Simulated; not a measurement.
# V_B in MgB2C2 (Pnnm), charge −1, part 2 of 2

Aim: the structure, spin and electronic states of V_B in MgB2C2 (Pnnm) with charge −1. The model is a cell of 80 host atoms with 1 B taken out.

Plane-wave PAW DFT, PBEsol; relaxation and single points of a defect supercell at fixed charge in a uniform background.

So far: Starting point; Relaxation, PBEsol.

## (3) Single point

Level of this step: plane-wave PAW DFT, PBEsol; single point of a charged defect supercell on the structure relaxed with PBEsol.

The relaxed structure is kept and the sampling changed to a 2×2×2 shifted mesh. This run also reports how far each state near the gap is spread.

The sampling is now a 2×2×2 shifted mesh.

qm1.point/input.yaml reads:

```yaml
crystal:
  checkpoint: "../qm1.relax_smeared.run"
  host: checkpoint
total_charge: -1
basis:
  ecutwfc: 420
  xc_grid: 2
hamiltonian:
  xc: pbesol
kpoints:
  mp_grid: { grid: [2, 2, 2], shift: [0.5, 0.5, 0.5] }
scf:
  occupations: { method: fermi_dirac, width: 0.01 }
  max_iter: 60
output:
  forces: true
  eigenvalues: true
  charged_corrections:
    epsilon: [10.49, 6.47, 9.37]
    static_epsilon: [15.98, 10.31, 13.23]
    defect_position: [0.423087, 0.806538, 0.5]
  eigenstates: { localisation: true }
  populations: true
  band_densities: [{ bands: [v1, v1] }, { bands: [c1, c1] }]
  write_density: true
  write_potential: true
  volumetric_format: npy
checkpoint:
  read: "../qm1.relax_smeared.run"
  write: "../qm1.point.run"
  compress: false
  write_wavefunctions: false
  write_every: 100000
```

Started as:

```bash
> dft run input.yaml --threads 4 --pin off --max-ram 6594MiB --backend cpu --events-out ev --progress --plain --runs-dir out
```

Numbers of over 12 decimals in the logs are rounded to 6 here.

What it wrote:

```text
[...]
crystal.checkpoint: the structure is that of <dir>, a `relax` run, at its step 8: its result, under pbesol at a charge of -1 e; 79 atoms read, 0 with a starting moment; crystal.structure_sha256 for this input is
[...]
Crystal: 79 atoms, lattice volume = 732.606 Å³
Basis set: ecut = 420 eV, 14317 PW (Γ), exchange–correlation on 120×120×150 points (8 copies of the dense FFT grid, shifted against one another)
Bands: 270, of which v1, the nominal top of the filled ones, is band 191 counted from 1 (190 counted from 0)
Symmetry: 1 space group operations
[...]
k-points: 4 of 8 (time reversal used)
[...]
Stability of the state it starts from, as read at its close in the unpolarized treatment: not read negative (Ritz values of 1 − χ₀K, real part plus size of imaginary part, from 1.1 to 1.6, by its mixing steps under no symmetry)
[...]
iter 1 solved again at ethr=4.56e-5 eV; its pass at ethr=3.10e-3 eV (dr2=1.74e-1 eV) is discarded
[...]
SCF iter   8: F=-43217.086852 eV  HF=-43217.086852 eV  |F-HF|=1.86e-8  |Δ(HF+E_count)|=   4.81e-8  Δρ=1.18e-6  dr2=2.35e-8  ethr=2.62e-11  ⟨swp⟩=17.5  Hψ=8660  notcnv=0
SCF 1 converged in 8 iterations: F = -43217.086852 eV  dr2 = 2.35e-8
[...]
SCF converged after 8 iterations
Free energy (F): -43217.086852 eV
[...]
Internal energy: -43217.086081 eV  (E = F + TS)
E sigma→0 (E₀):  -43217.086467 eV
Entropy (-TS):   -0.000771 eV (-0.010 meV/atom)
Fermi energy:    8.697943 eV
[...]
--- Forces (eV/Å), atoms counted from 1 ---
  atom   1  Mg    -0.01572367     0.00555948    -0.00292248
  atom   2  Mg     0.00111056    -0.02804630     0.02019761
  [... 19 atoms left out ...]
  atom  22  Mg     0.00584670    -0.02681526     0.00595935
  [... 5 atoms left out ...]
  atom  28  B      0.12607060    -0.02276860     0.11590387
  atom  29  B      0.30140569     0.04250356    -0.08462647
  [... 4 atoms left out ...]
  atom  34  C     -0.14892392     0.10760528    -0.10452830
  [... 7 atoms left out ...]
  atom  42  Mg     0.00517446    -0.02665331    -0.00375170
  [... 1 atom left out ...]
  atom  44  Mg    -0.04357015     0.07861510    -0.00075356
  [... 3 atoms left out ...]
  atom  48  B      0.12565653    -0.01945378    -0.11618594
  [... 4 atoms left out ...]
  atom  53  C     -0.14677589     0.10750195     0.10358727
  [... 4 atoms left out ...]
  atom  58  C     -0.03194650    -0.14012603    -0.00063016
  [... 9 atoms left out ...]
  atom  68  B      0.30077518     0.03822611     0.08393063
  [... 11 atoms left out ...]
  max |Σ_I F_I| component: 5.26e-5 eV/Å
[...]
F Makov-Payne    = n/a  (the rows are of the electrons' constant alone; dft place-levels tells what screens the charge)
[...]
--- Band table (eV) ---
[...]
[... further k-points left out ...]
--- Löwdin populations: 79 sites ---
  site symbol       q [e]
     0     Mg      8.3127
     1     Mg      8.3106
  [... 19 atoms left out ...]
    21     Mg      8.3604
  [... 5 atoms left out ...]
    27      B      3.1528
    28      B      3.1589
  [... 4 atoms left out ...]
    33      C      4.7199
  [... 7 atoms left out ...]
    41     Mg      8.3604
  [... 1 atom left out ...]
    43     Mg      8.3658
  [... 3 atoms left out ...]
    47      B      3.1528
  [... 4 atoms left out ...]
    52      C      4.7199
  [... 4 atoms left out ...]
    57      C      4.8501
  [... 9 atoms left out ...]
    67      B      3.1590
  [... 11 atoms left out ...]
  spilling = 0.005379 (of n_electrons = 382.000000)
--- Band densities, each state counted as filled ---
  window                                       electrons  max residual (eV)  cut levels
  bands: [v1, v1]                               2.000000             1.3e-9           0
  bands: [c1, c1]                               2.000000             1.1e-4           0
```

Run time: 62 s. Hardware: 4 threads of Arm Neoverse V2, shared host; peak memory 3.6 GiB.

Under PBEsol at a 2×2×2 shifted mesh the largest force component on this structure is 0.34 eV/Å, so it isn't at rest in these settings.

States next to the filling edge at the first k-point, on the run's own zero (eigenstates.tsv). The participation number counts the atoms that a state is spread over, of 79; bands count from 0.

```tsv
spin	band	energy (eV)	occupation	participation	largest share on	share
both	185	7.077	2.00	46.2	C77	0.05
both	186	7.246	2.00	40.9	C58	0.08
both	187	7.349	2.00	35.4	C57	0.08
both	188	7.442	2.00	34.6	C57	0.05
both	189	7.655	2.00	30.7	C58	0.13
both	190	8.303	2.00	12.2	C58	0.26
both	191	8.748	0.01	9.1	C53	0.22
both	192	9.366	0.00	55.6	B9	0.04
both	193	9.606	0.00	53.0	B9	0.04
both	194	9.710	0.00	44.1	B49	0.05
both	195	9.806	0.00	58.8	B5	0.04
```

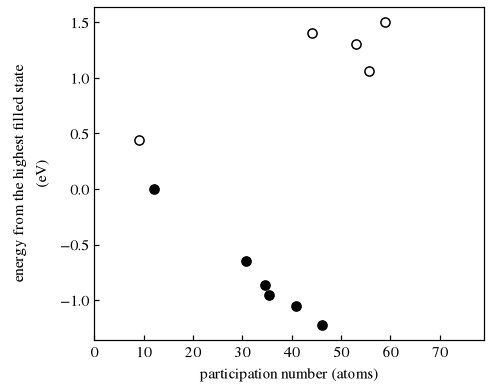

States next to the filling edge at the first k-point: energy against spread. Filled marks are occupied, open marks empty.

Under PBEsol at the first k-point of a 2×2×2 shifted mesh, the highest filled state is spread over 12 of 79 atoms, and the lowest empty one, 0.45 eV above it, is spread over 9 of 79 atoms.

Löwdin populations of the atoms near the centre, and their excess over far atoms of the same element, which can also hold differences between inequivalent host sites (the log counts sites from 0):

```tsv
atom	distance from the centre (Å)	electrons	excess
C34	1.72	4.720	0.069
C53	1.74	4.720	0.069
C58	1.93	4.850	0.199
Mg44	2.19	8.366	0.053
Mg22	2.30	8.360	0.048
Mg42	2.31	8.360	0.048
B28	2.67	3.153	0.000
B48	2.68	3.153	0.000
```

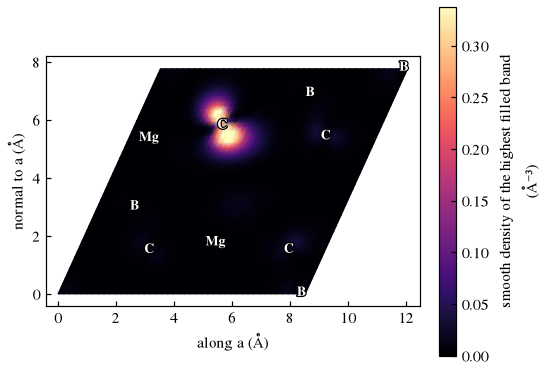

Smooth density of the highest filled band in the ab plane at fractional z = 0.500, through the centre, with atoms of Mg and B and C within 0.45 Å of it.

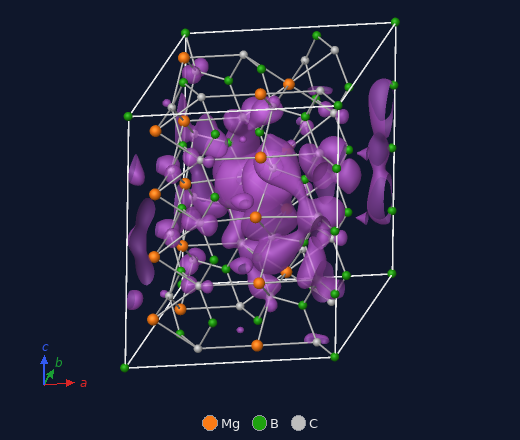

Surface of smooth density of the highest filled band = 0.0055 Å⁻³, which holds about 70 % of the integral of its size. Bonds to atoms that aren't drawn are left out.

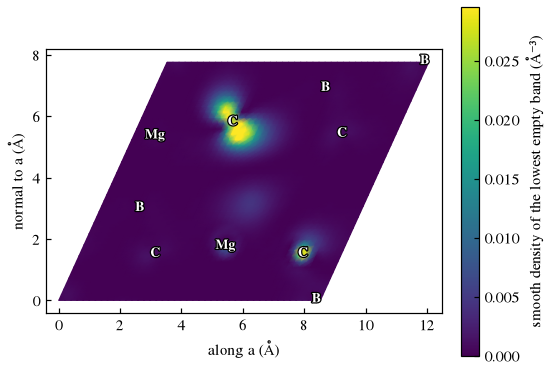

Smooth density of the lowest empty band in the ab plane at fractional z = 0.500, through the centre, with atoms of Mg and B and C within 0.45 Å of it.

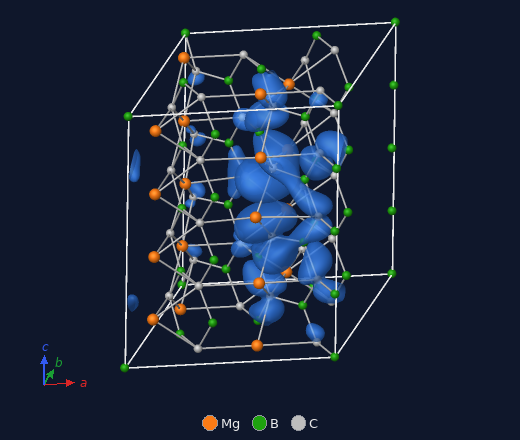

Surface of smooth density of the lowest empty band = 0.0093 Å⁻³, which holds about 70 % of the integral of its size. Bonds to atoms that aren't drawn are left out.

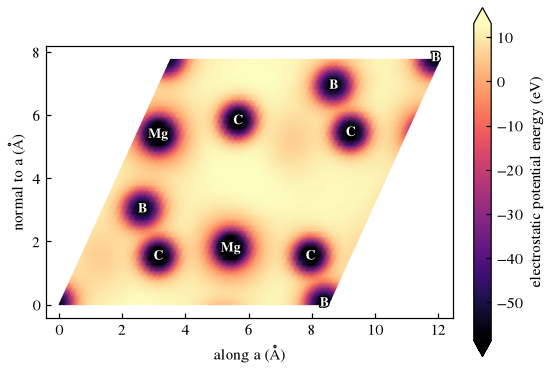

Electrostatic potential energy in the ab plane at fractional z = 0.500, through the centre, with atoms of Mg and B and C within 0.45 Å of it. With pseudopotentials it is smooth inside the atoms' cores, unlike the true potential.

From the caveats of place-levels on the PBEsol run of this state at a 2×2×2 shifted mesh, each cut to its opening words:

- charge −1: how wide its charge is, is not read beside other atoms or cores, and a band state would take no correction
- charge −1: its alignment with the host at atomic sites is doubtful: the mean over the far sites moves by +0.0540 eV from their farther parts to their nearer, more than [...]
- charge −1: the host's ions (past the first shell or, of a walk that freed a part, those that it held) aren't shown at rest: they stand up to 0.277 Å off their sites, 4.70 [...]
- charge −1: its sublattices stand up to 0.0498 Å off the host's, which by the two runs' forces adds about +0.04 eV to its energy against the host's, and moves the band [...]
- charge −1: its displacements don't fall off away from the defect: farther atoms stand 0.023 Å off the host's places

## (4) Summary of results

```
charge                                                                 : −1
total moment                                                           : none, the run has no spin polarisation
energy over the lowest state of this charge, uncorrected               : 0.57 eV
energy gained in the first finished relaxation of this state as set up : 6.68 eV, from the randomly displaced start
largest displacement from the ideal sites                              : 0.47 Å
atoms nearest to the centre                                            : C 1.72, C 1.74, C 1.93, Mg 2.19, Mg 2.30, Mg 2.31 Å
correction by place-levels, image charge and alignment (PBEsol)        : 0.27 eV
highest filled state at the first k-point                              : spread over 12 of 79 atoms
lowest empty state at the first k-point                                : 0.45 eV above it, spread over 9 of 79 atoms
```

What this shows: At charge −1 the cell relaxes by 6.68 eV from its start (a figure that depends in part on that start) in its first finished relaxation; after the last one (PBEsol) atoms stand up to 0.47 Å from the ideal sites; at the first k-point the highest filled state is spread over 12 of 79 atoms and the lowest empty one lies 0.45 eV above it. place-levels (PBEsol) holds charge −1 at 2 μB (lowest) and 0 μB (0.59 eV over the lowest), and puts (0/−1) at 0.12 eV and (−1/−2) at 1.74 eV (no change of the lowest state) above the valence top, with a gap of 1.27 eV. Another run of this charge, with another spin or start, lies 0.57 eV lower under PBEsol at a 2×2×2 shifted mesh, so this is not the ground state. The energy fell by 6.678 eV from the randomly displaced start; against the sites as typed, C58 ends farthest off, by 0.47 Å, once the mean shift is taken out. Fixed occupations did not converge here, and a width of 0.01 eV did. Keep in mind: the images are only 8.5 Å apart; PBEsol makes the gap too small and tends to spread out bound carriers; force components of up to 0.34 eV/Å remain in a run at the final settings.

[Logs are printed without paths, hosts, clocks, repeated set-up lines and the standing remarks that a program may print on its own settings, such as how far it seeks lower states.]

[Hosts, paths, dates, database ids (printed as entryN), source tags and the programs' standing remarks are cut or masked in the printed files.]

[A defect's name tells the site on which it was built; relaxed atoms can leave that site.]

[For some hosts the program warned that the k-mesh of the response run may be too coarse for force constants and the static dielectric constant; such warnings are not shown here.]
